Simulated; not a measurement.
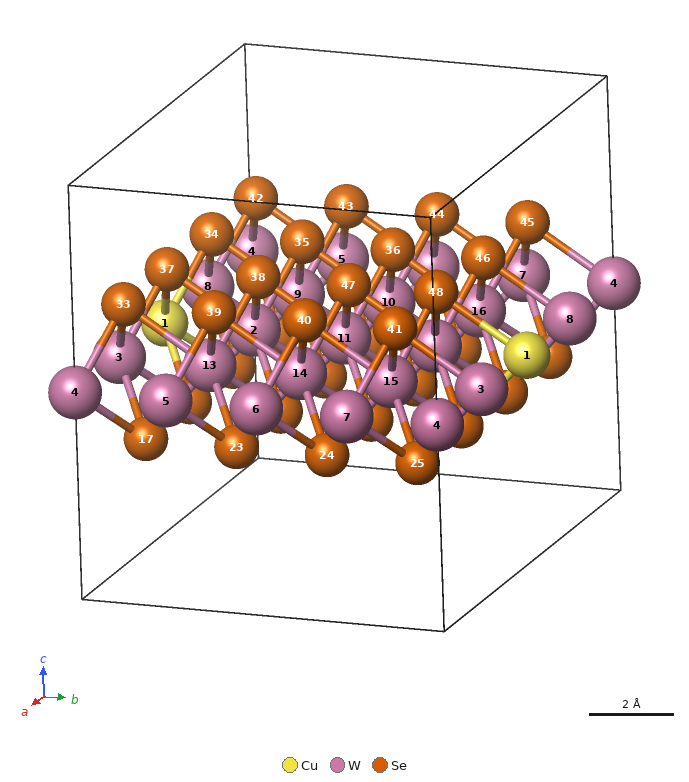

The structure as given in the input (ball-and-stick view of the cell of the calculation, with the vacuum cut short, seen slightly off an axis; atoms are numbered from 1 in the order of the input). An atom can appear more than once, as a periodic image. Near neighbours in the periodic cell (some may lie outside the picture): Cu has 6 Se at 2.46 to 2.66 Å; W has 6 Se at 2.50 to 2.57 Å; Se has 3 W at 2.54 Å; Se has 1 Cu at 2.46 to 2.66 Å and 2 W at 2.50 to 2.57 Å.

# CuW$_{15}$Se$_{32}$: geometry relaxation (part 1 of 4)

CuW$_{15}$Se$_{32}$ (defect cell, 48 atoms in the cell), computed with DFT PBE, scalar-relativistic, plane waves, PAW, spin-polarised.

The structure derives from a Materials Project entry. Figures and captions count atoms from 1; the log counts them from 0 in places.

**The input**
```yaml
crystal:
  lattice:
    - [-6.635875, 11.493672, 1.0e-06]
    - [6.635876, 11.493672, 2.0e-06]
    - [1.658969, 2.873418, -16.658142]
  atoms:
    - { symbol: Cu, position: [0.5006093726, 0.0037213884, -0.0016637027], spin: 0.5 }
    - { symbol: W, position: [0.5, 0.25, 0.0] }
    - { symbol: W, position: [0.75, 0.0, 0.0] }
    - { symbol: W, position: [0.0, 0.0, 0.0] }
    - { symbol: W, position: [0.0, 0.25, 0.0] }
    - { symbol: W, position: [0.0, 0.5, 0.0] }
    - { symbol: W, position: [0.0, 0.75, 0.0] }
    - { symbol: W, position: [0.25, 0.0, 0.0] }
    - { symbol: W, position: [0.25, 0.25, 0.0] }
    - { symbol: W, position: [0.25, 0.5, 0.0] }
    - { symbol: W, position: [0.5, 0.5, 0.0] }
    - { symbol: W, position: [0.5, 0.75, 0.0] }
    - { symbol: W, position: [0.75, 0.25, 0.0] }
    - { symbol: W, position: [0.75, 0.5, 0.0] }
    - { symbol: W, position: [0.75, 0.75, 0.0] }
    - { symbol: W, position: [0.25, 0.75, 0.0] }
    - { symbol: Se, position: [0.833333, 0.10828, 0.900214] }
    - { symbol: Se, position: [0.3345532506, 0.1067633819, 0.9025981685], spin: 0.5 }
    - { symbol: Se, position: [0.333333, 0.35828, 0.900214] }
    - { symbol: Se, position: [0.333333, 0.60828, 0.900214] }
    - { symbol: Se, position: [0.5833504259, 0.1074231426, 0.9023349701], spin: 0.5 }
    - { symbol: Se, position: [0.583333, 0.35828, 0.900214] }
    - { symbol: Se, position: [0.833333, 0.35828, 0.900214] }
    - { symbol: Se, position: [0.833333, 0.60828, 0.900214] }
    - { symbol: Se, position: [0.833333, 0.85828, 0.900214] }
    - { symbol: Se, position: [0.083333, 0.10828, 0.900214] }
    - { symbol: Se, position: [0.083333, 0.35828, 0.900214] }
    - { symbol: Se, position: [0.083333, 0.60828, 0.900214] }
    - { symbol: Se, position: [0.083333, 0.85828, 0.900214] }
    - { symbol: Se, position: [0.333333, 0.85828, 0.900214] }
    - { symbol: Se, position: [0.583333, 0.60828, 0.900214] }
    - { symbol: Se, position: [0.582681461, 0.8571235198, 0.9021109302], spin: 0.5 }
    - { symbol: Se, position: [0.833333, 0.058387, 0.099786] }
    - { symbol: Se, position: [0.3337376328, 0.0586926688, 0.0988175633], spin: 0.5 }
    - { symbol: Se, position: [0.333333, 0.308387, 0.099786] }
    - { symbol: Se, position: [0.333333, 0.558387, 0.099786] }
    - { symbol: Se, position: [0.5856214351, 0.0577899584, 0.0997784444], spin: 0.5 }
    - { symbol: Se, position: [0.583333, 0.308387, 0.099786] }
    - { symbol: Se, position: [0.833333, 0.308387, 0.099786] }
    - { symbol: Se, position: [0.833333, 0.558387, 0.099786] }
    - { symbol: Se, position: [0.833333, 0.808387, 0.099786] }
    - { symbol: Se, position: [0.083333, 0.058387, 0.099786] }
    - { symbol: Se, position: [0.083333, 0.308387, 0.099786] }
    - { symbol: Se, position: [0.083333, 0.558387, 0.099786] }
    - { symbol: Se, position: [0.083333, 0.808387, 0.099786] }
    - { symbol: Se, position: [0.333333, 0.808387, 0.099786] }
    - { symbol: Se, position: [0.583333, 0.558387, 0.099786] }
    - { symbol: Se, position: [0.5888691051, 0.802433336, 0.1024331991], spin: 0.5 }
magnetization:
  spin_polarized: true
basis:
  ecutwfc: 420
  fft_grid_basis: typed
kpoints:
  mp_grid: { grid: [1, 1, 1] }
hamiltonian:
  xc: pbe
  pseudopotentials: { kind: paw }
scf:
  occupations: { method: gaussian, width: 0.05 }
output:
  forces: true
  stress: false
  eigenvalues: false
  bader: false
  write_density: false
  volumetric_format: npy
  populations: true
relax:
  adjacent_minimum: "off"
  max_steps: 30
  f_tol: 0.05
```

Machine: 8 threads of AMD EPYC (Zen 5), 32 GiB of memory available, shared host.

Run as:
```bash
dft run input.yaml --threads 8 --pin off --max-ram 16384MiB --backend cpu --events-out ev --progress --plain --runs-dir out
```

**Log**
```
settings of this run that can trade accuracy for cost: output.eigenvalues: false. Do not mix this run's numbers with those of runs without the same settings; the input reference describes each key
Engine: dft, x86_64-unknown-linux-gnu
Pseudopotentials: kind: paw
Pseudopotential: Cu, paw, valence charge 19, recommended cutoff 420 eV (normal), Cu.paw
Pseudopotential: W, paw, valence charge 14, recommended cutoff 420 eV (normal), W.paw
Pseudopotential: Se, paw, valence charge 16, recommended cutoff 420 eV (normal), Se.paw
Functional definition: PBE
  parameter kappa = 0.804
  parameter beta = 0.06672455060314922
  exchange = pbe_x(kappa = kappa, mu = beta*pi^2/3)
  correlation = pbe_c(beta = beta)
Crystal: 48 atoms, lattice volume = 2541.052 Å³
Basis set: ecut = 420 eV, 49711 PW (Γ), exchange–correlation on 180×180×240 points (8 copies of the dense FFT grid, shifted against one another)
Bands: 447, of which v1, the nominal top of the filled ones, is band 371 counted from 1 (370 counted from 0)
Symmetry: 1 space group operations
Space group: P1 (ITA 1), of the structure as read, at distance tolerance 1.4e-4 Å
Magnetic group: BNS 1.1 (UNI 1), of the structure as read, at distance tolerance 1.4e-4 Å
k-points: 1
Non-local potential: Cu, projectors of the file, l = 0: 3, l = 1: 2, l = 2: 3, l = 3: 1
Non-local potential: W, projectors of the file, l = 0: 3, l = 1: 2, l = 2: 2, l = 3: 1
Non-local potential: Se, projectors of the file, l = 0: 2, l = 1: 2, l = 2: 3, l = 3: 1
PAW form: soft (Blöchl's): semilocal exchange-correlation on the pseudo side does not see the compensation charge
PAW one-centre angular grid: Cu, 590 points (default); XC on 64 Gauss nodes
PAW one-centre angular grid: W, 590 points (default); XC on 64 Gauss nodes
PAW one-centre angular grid: Se, 590 points (default); XC on 64 Gauss nodes
Initial density: superposition of atomic densities (neutral atoms: chi_scale 0, normalization atom)
Starting moments: Σ|m| = 3.5 μB on 7 of 48 sites
Initial wavefunctions: pseudopotential atomic-orbital guess
Functional: x = pbe(κ = 0.804, μ = 0.2195149727645171), c = pbe(β = 0.06672455060314922)
SCF iter   1: F=—  HF=-337435.808615 eV  |F-HF|=—  |Δ(HF+E_count)|=         —  Δρ=3.35e-2 (↑2.80e-2 ↓3.35e-2)  dr2=1.04e2  dr2_m=3.89e-1  M=0.999 μB ∫|m|=1.534 μB  β_m=0.30  ethr=3.10e-3  ⟨swp⟩=7.5  Hψ=3554  notcnv=0  defer=10
Mixer restart at iter 1: flushing history
preconditioner: auto → LDOS  [metal: Δε(μ)=0.021 eV  Ē_g=8.752 eV  σ=0.050 eV  W_gap=0.23  n_scr=468 (ndim 8)  ℏωp=12.6 eV  f_vac=0.595  D(μ)=22.80/eV (n_scr^D=94)]
spin=Collinear: LDOS preconditioning applied to the charge; magnetization (m = ρ↑ − ρ↓) channel mixes plain (no charge-response kernel on spin).
SCF iter   2: F=—  HF=-337432.286338 eV  |F-HF|=—  |Δ(HF+E_count)|=    3.52e0  Δρ=3.78e-2 (↑1.44e-2 ↓3.78e-2)  dr2=7.19e1  dr2_m=3.63e0  M=2.994 μB ∫|m|=3.191 μB  β_m=0.42  ethr=3.10e-3  ⟨swp⟩=2.0  Hψ=1201  notcnv=0  defer=136
SCF iter   3: F=—  HF=-337431.983846 eV  |F-HF|=—  |Δ(HF+E_count)|=   3.02e-1  Δρ=3.66e-2 (↑1.33e-2 ↓3.66e-2)  dr2=6.87e1  dr2_m=3.33e0  M=4.114 μB ∫|m|=4.238 μB  β_m=0.27  ethr=3.10e-3  ⟨swp⟩=2.0  Hψ=919  notcnv=0  defer=136
SCF iter   4: F=—  HF=-337431.209443 eV  |F-HF|=—  |Δ(HF+E_count)|=   7.74e-1  Δρ=2.85e-2 (↑1.37e-2 ↓2.85e-2)  dr2=4.86e1  dr2_m=1.42e0  M=4.996 μB ∫|m|=5.113 μB  β_m=0.37  ethr=3.10e-3  ⟨swp⟩=2.0  Hψ=1042  notcnv=0  defer=133
SCF iter   5: F=—  HF=-337433.473403 eV  |F-HF|=—  |Δ(HF+E_count)|=         —  Δρ=2.85e-2 (↑1.63e-2 ↓2.85e-2)  dr2=3.87e1  dr2_m=9.37e0  M=3.030 μB ∫|m|=3.288 μB  β_m=0.54  ethr=3.10e-3  ⟨swp⟩=3.0  Hψ=1777  notcnv=0  defer=137
Mixer restart at iter 5: flushing history
SCF iter   6: F=—  HF=-337438.678297 eV  |F-HF|=—  |Δ(HF+E_count)|=    5.20e0  Δρ=1.96e-2 (↑1.36e-2 ↓1.96e-2)  dr2=7.50e1  dr2_m=2.30e0  M=2.990 μB ∫|m|=3.527 μB  β_m=0.45  ethr=3.10e-3  ⟨swp⟩=3.0  Hψ=1772  notcnv=0  defer=127
SCF iter   7: F=—  HF=-337430.737072 eV  |F-HF|=—  |Δ(HF+E_count)|=         —  Δρ=1.35e-2 (↑3.78e-3 ↓1.35e-2)  dr2=3.26e0  dr2_m=1.61e0  M=3.157 μB ∫|m|=3.408 μB  β_m=0.45  ethr=3.10e-3  ⟨swp⟩=2.0  Hψ=1342  notcnv=0  defer=138
SCF iter   8: F=—  HF=-337430.881897 eV  |F-HF|=—  |Δ(HF+E_count)|=   1.45e-1  Δρ=9.63e-3 (↑2.01e-3 ↓9.63e-3)  dr2=3.70e0  dr2_m=5.00e-1  M=3.156 μB ∫|m|=3.402 μB  β_m=0.56  ethr=4.40e-4  ⟨swp⟩=2.5  Hψ=1069  notcnv=0  defer=139
SCF iter   9: F=—  HF=-337431.241155 eV  |F-HF|=—  |Δ(HF+E_count)|=   3.59e-1  Δρ=7.34e-3 (↑4.60e-3 ↓7.34e-3)  dr2=7.09e0  dr2_m=7.57e-2  M=3.146 μB ∫|m|=3.397 μB  β_m=0.43  ethr=4.40e-4  ⟨swp⟩=3.0  Hψ=1387  notcnv=0  defer=129
SCF iter  10: F=—  HF=-337430.617522 eV  |F-HF|=—  |Δ(HF+E_count)|=   6.24e-1  Δρ=4.52e-3 (↑4.52e-3 ↓4.28e-3)  dr2=2.02e0  dr2_m=1.07e-3  M=3.134 μB ∫|m|=3.388 μB  β_m=0.51  ethr=4.40e-4  ⟨swp⟩=3.0  Hψ=1140  notcnv=0  defer=129
SCF iter  11: F=—  HF=-337430.616574 eV  |F-HF|=—  |Δ(HF+E_count)|=   9.48e-4  Δρ=4.47e-3 (↑4.47e-3 ↓3.78e-3)  dr2=2.00e0  dr2_m=3.67e-3  M=3.237 μB ∫|m|=3.483 μB  β_m=0.44  ethr=2.73e-4  ⟨swp⟩=2.5  Hψ=982  notcnv=0  defer=129
SCF iter  12: F=—  HF=-337430.534093 eV  |F-HF|=—  |Δ(HF+E_count)|=   8.25e-2  Δρ=3.60e-3 (↑3.60e-3 ↓1.98e-3)  dr2=8.79e-1  dr2_m=2.05e-2  M=3.655 μB ∫|m|=3.881 μB  β_m=0.34  ethr=2.71e-4  ⟨swp⟩=2.5  Hψ=987  notcnv=0  defer=129
SCF iter  13: F=—  HF=-337430.518377 eV  |F-HF|=—  |Δ(HF+E_count)|=   1.57e-2  Δρ=2.12e-3 (↑2.12e-3 ↓9.63e-4)  dr2=1.84e-1  dr2_m=3.90e-2  M=4.308 μB ∫|m|=4.540 μB  β_m=0.39  ethr=1.19e-4  ⟨swp⟩=2.0  Hψ=1200  notcnv=0  defer=131
SCF iter  14: F=—  HF=-337430.532651 eV  |F-HF|=—  |Δ(HF+E_count)|=   1.43e-2  Δρ=1.10e-3 (↑1.10e-3 ↓7.66e-4)  dr2=1.20e-1  dr2_m=9.28e-3  M=4.569 μB ∫|m|=4.827 μB  β_m=0.43  ethr=2.48e-5  ⟨swp⟩=2.0  Hψ=1124  notcnv=0  defer=131
SCF iter  15: F=—  HF=-337430.535450 eV  |F-HF|=—  |Δ(HF+E_count)|=   2.80e-3  Δρ=6.36e-4 (↑6.36e-4 ↓6.16e-4)  dr2=6.95e-2  dr2_m=2.74e-3  M=4.707 μB ∫|m|=4.995 μB  β_m=0.42  ethr=1.62e-5  ⟨swp⟩=2.0  Hψ=1144  notcnv=0  defer=131
SCF iter  16: F=—  HF=-337430.538750 eV  |F-HF|=—  |Δ(HF+E_count)|=   3.30e-3  Δρ=4.76e-4 (↑4.76e-4 ↓4.54e-4)  dr2=6.12e-2  dr2_m=8.41e-4  M=4.781 μB ∫|m|=5.094 μB  β_m=0.34  ethr=9.38e-6  ⟨swp⟩=2.0  Hψ=1214  notcnv=0  defer=131
SCF iter  17: F=—  HF=-337430.535012 eV  |F-HF|=—  |Δ(HF+E_count)|=   3.74e-3  Δρ=2.93e-4 (↑2.93e-4 ↓2.72e-4)  dr2=1.53e-2  dr2_m=4.37e-4  M=4.774 μB ∫|m|=5.093 μB  β_m=0.32  ethr=8.26e-6  ⟨swp⟩=2.0  Hψ=1015  notcnv=0  defer=131
SCF iter  18: F=—  HF=-337430.535285 eV  |F-HF|=—  |Δ(HF+E_count)|=   2.73e-4  Δρ=1.68e-4 (↑1.68e-4 ↓1.56e-4)  dr2=7.31e-3  dr2_m=4.36e-5  M=4.802 μB ∫|m|=5.140 μB  β_m=0.27  ethr=2.07e-6  ⟨swp⟩=2.0  Hψ=1142  notcnv=0  defer=131
SCF iter  19: F=—  HF=-337430.534668 eV  |F-HF|=—  |Δ(HF+E_count)|=   6.16e-4  Δρ=9.73e-5 (↑9.49e-5 ↓9.73e-5)  dr2=1.49e-3  dr2_m=5.10e-5  M=4.805 μB ∫|m|=5.152 μB  β_m=0.26  ethr=9.87e-7  ⟨swp⟩=2.0  Hψ=1144  notcnv=0  defer=131
SCF iter  20: F=—  HF=-337430.534769 eV  |F-HF|=—  |Δ(HF+E_count)|=   1.01e-4  Δρ=7.16e-5 (↑7.10e-5 ↓7.16e-5)  dr2=5.10e-4  dr2_m=5.76e-5  M=4.805 μB ∫|m|=5.155 μB  β_m=0.32  ethr=2.01e-7  ⟨swp⟩=2.0  Hψ=1156  notcnv=0  defer=131
SCF iter  21: F=—  HF=-337430.535051 eV  |F-HF|=—  |Δ(HF+E_count)|=   2.82e-4  Δρ=5.42e-5 (↑5.42e-5 ↓4.93e-5)  dr2=5.55e-4  dr2_m=2.28e-5  M=4.799 μB ∫|m|=5.149 μB  β_m=0.28  ethr=6.89e-8  ⟨swp⟩=2.0  Hψ=1153  notcnv=0  defer=131
SCF iter  22: F=—  HF=-337430.535095 eV  |F-HF|=—  |Δ(HF+E_count)|=   4.49e-5  Δρ=4.25e-5 (↑4.25e-5 ↓3.57e-5)  dr2=1.53e-4  dr2_m=2.24e-5  M=4.795 μB ∫|m|=5.145 μB  β_m=0.28  ethr=6.89e-8  ⟨swp⟩=2.0  Hψ=1118  notcnv=0  defer=131
SCF iter  23: F=—  HF=-337430.535168 eV  |F-HF|=—  |Δ(HF+E_count)|=   7.26e-5  Δρ=2.60e-5 (↑2.60e-5 ↓2.33e-5)  dr2=2.05e-5  dr2_m=1.07e-5  M=4.791 μB ∫|m|=5.140 μB  β_m=0.60  ethr=2.07e-8  ⟨swp⟩=2.0  Hψ=1084  notcnv=0  defer=131
SCF iter  24: F=—  HF=-337430.535205 eV  |F-HF|=—  |Δ(HF+E_count)|=   3.70e-5  Δρ=1.94e-5 (↑1.94e-5 ↓1.88e-5)  dr2=1.25e-4  dr2_m=1.50e-6  M=4.787 μB ∫|m|=5.135 μB  β_m=0.45  ethr=2.77e-9  ⟨swp⟩=3.0  Hψ=1478  notcnv=0  defer=131  recentre
SCF iter  25: F=-337430.535185 eV  HF=-337430.535196 eV  |F-HF|=1.16e-5  |Δ(HF+E_count)|=   8.72e-6  Δρ=7.50e-6 (↑7.50e-6 ↓7.32e-6)  dr2=1.72e-5  dr2_m=1.45e-7  M=4.785 μB ∫|m|=5.133 μB  ethr=2.77e-9  ⟨swp⟩=2.0  Hψ=2706  notcnv=0
SCF 1 converged in 25 iterations: F = -337430.535185 eV  dr2 = 1.72e-5
  greatest PAW one-centre occupation: 1.000 electrons in one spin orbital (limit 2), on the Cu atom at site 0 (counted from 0), in its partial waves of l = 0
relax step   1: F+E_penalty+E_count = -337430.53518477 eV  Δ(F+E_penalty+E_count) = +0.000e0 eV  max|allowed force component| = 8.397e-1 eV/Å  Δτ_max = 0.0000 Å  (25 SCF iters, dr2 threshold 6.25e-5 eV, accepted)
Initial density: handed on by an earlier stage of this run
Starting moments: Σ|m| = 3.5 μB on 7 of 48 sites; this step starts from the density that it was given
Initial wavefunctions: those handed on with the density
iter 1 solved again at ethr=1.13e-4 eV; its pass at ethr=3.10e-3 eV (dr2=8.40e-1 eV) is discarded
SCF iter   1: F=—  HF=-337430.186923 eV  |F-HF|=—  |Δ(HF+E_count)|=         —  Δρ=4.72e-3 (↑4.04e-3 ↓4.72e-3)  dr2=8.46e-1  dr2_m=2.37e-1  M=4.990 μB ∫|m|=5.306 μB  β_m=0.30  ethr=1.13e-4  ⟨swp⟩=2.0  Hψ=3278  notcnv=0  defer=136
preconditioner: auto → Resta (q_TF=auto, 2.222 Å⁻¹)  ε∞=3.2  [insulator: Δε(μ)=0.183 eV  Ē_g=8.477 eV  σ=0.050 eV  W_gap=0.99  n_scr=468 (ndim 8)  ℏωp=12.6 eV  f_vac=0.600  D(μ)=0.81/eV (n_scr^D=0)  ε∞_Penn≈3.2  vacuum switching on, ρ_ref=5.2e-3 e/Å³]
spin=Collinear: Resta preconditioning applied to the charge; magnetization (m = ρ↑ − ρ↓) channel mixes plain (no charge-response kernel on spin).
SCF iter   2: F=—  HF=-337430.173001 eV  |F-HF|=—  |Δ(HF+E_count)|=   1.39e-2  Δρ=3.25e-3 (↑2.87e-3 ↓3.25e-3)  dr2=2.79e-1  dr2_m=1.18e-1  M=5.000 μB ∫|m|=5.335 μB  β_m=0.40  ethr=1.13e-4  ⟨swp⟩=2.0  Hψ=1062  notcnv=0  defer=136
SCF iter   3: F=—  HF=-337430.210706 eV  |F-HF|=—  |Δ(HF+E_count)|=   3.77e-2  Δρ=2.65e-3 (↑1.83e-3 ↓2.65e-3)  dr2=1.92e-1  dr2_m=5.78e-2  M=4.999 μB ∫|m|=5.349 μB  β_m=0.49  ethr=3.76e-5  ⟨swp⟩=2.0  Hψ=1789  notcnv=0  defer=132
SCF iter   4: F=—  HF=-337430.263196 eV  |F-HF|=—  |Δ(HF+E_count)|=   5.25e-2  Δρ=2.27e-3 (↑8.52e-4 ↓2.27e-3)  dr2=2.68e-1  dr2_m=1.75e-2  M=5.000 μB ∫|m|=5.388 μB  β_m=0.37  ethr=2.59e-5  ⟨swp⟩=2.0  Hψ=1656  notcnv=0  defer=132
SCF iter   5: F=—  HF=-337430.241325 eV  |F-HF|=—  |Δ(HF+E_count)|=   2.19e-2  Δρ=2.64e-4 (↑2.55e-4 ↓2.64e-4)  dr2=5.59e-3  dr2_m=5.41e-4  M=5.000 μB ∫|m|=5.398 μB  β_m=0.43  ethr=2.59e-5  ⟨swp⟩=2.0  Hψ=1776  notcnv=0  defer=132
SCF iter   6: F=—  HF=-337430.242787 eV  |F-HF|=—  |Δ(HF+E_count)|=   1.46e-3  Δρ=1.38e-4 (↑1.38e-4 ↓1.30e-4)  dr2=1.62e-3  dr2_m=1.47e-4  M=5.000 μB ∫|m|=5.408 μB  β_m=0.50  ethr=7.54e-7  ⟨swp⟩=2.5  Hψ=1125  notcnv=0  defer=132
SCF iter   7: F=—  HF=-337430.243171 eV  |F-HF|=—  |Δ(HF+E_count)|=   3.84e-4  Δρ=7.59e-5 (↑5.70e-5 ↓7.59e-5)  dr2=5.95e-4  dr2_m=4.35e-5  M=5.000 μB ∫|m|=5.418 μB  β_m=0.48  ethr=2.19e-7  ⟨swp⟩=2.0  Hψ=1174  notcnv=0  defer=132
SCF iter   8: F=—  HF=-337430.243182 eV  |F-HF|=—  |Δ(HF+E_count)|=   1.06e-5  Δρ=3.63e-5 (↑3.63e-5 ↓3.22e-5)  dr2=1.64e-4  dr2_m=1.40e-5  M=5.000 μB ∫|m|=5.422 μB  β_m=0.48  ethr=8.03e-8  ⟨swp⟩=2.0  Hψ=1149  notcnv=0  defer=132
iter 9 did not close the SCF: its close was put off for a magnetic moment that had not settled (scf_convergence_deferred on its scf_iter line)
SCF iter   9: F=-337430.243192 eV  HF=-337430.243211 eV  |F-HF|=1.93e-5  |Δ(HF+E_count)|=   2.92e-5  Δρ=1.83e-5 (↑1.78e-5 ↓1.83e-5)  dr2=3.56e-5  dr2_m=4.05e-6  M=5.000 μB ∫|m|=5.425 μB  β_m=0.55  ethr=5.95e-9  ⟨swp⟩=2.5  Hψ=2866  notcnv=0
iter 10 did not close the SCF: its close was put off for a magnetic moment that had not settled (scf_convergence_deferred on its scf_iter line)
SCF iter  10: F=-337430.243192 eV  HF=-337430.243217 eV  |F-HF|=2.52e-5  |Δ(HF+E_count)|=   6.12e-6  Δρ=1.36e-5 (↑1.18e-5 ↓1.36e-5)  dr2=3.23e-5  dr2_m=1.65e-6  M=5.000 μB ∫|m|=5.427 μB  β_m=0.49  ethr=4.81e-9  ⟨swp⟩=2.0  Hψ=2063  notcnv=0
SCF iter  11: F=-337430.243215 eV  HF=-337430.243217 eV  |F-HF|=2.47e-6  |Δ(HF+E_count)|=   3.01e-7  Δρ=8.67e-6 (↑4.54e-6 ↓8.67e-6)  dr2=4.77e-6  dr2_m=5.35e-7  M=5.000 μB ∫|m|=5.429 μB  ethr=4.37e-9  ⟨swp⟩=1.5  Hψ=1996  notcnv=0
SCF 2 converged in 11 iterations: F = -337430.243215 eV  dr2 = 4.77e-6
relax step   2: F+E_penalty+E_count = -337430.24321493 eV  Δ(F+E_penalty+E_count) = +2.920e-1 eV  max|allowed force component| = 7.655e-1 eV/Å  Δτ_max = 0.1942 Å  (11 SCF iters, dr2 threshold 4.41e-5 eV, rejected (line search))
```

Timing: the run behind this (48 atoms in its input) took 61 s of wall time on 8 threads of AMD EPYC 9R45 (Zen 5). The machine was shared with other jobs. The program was a development build.
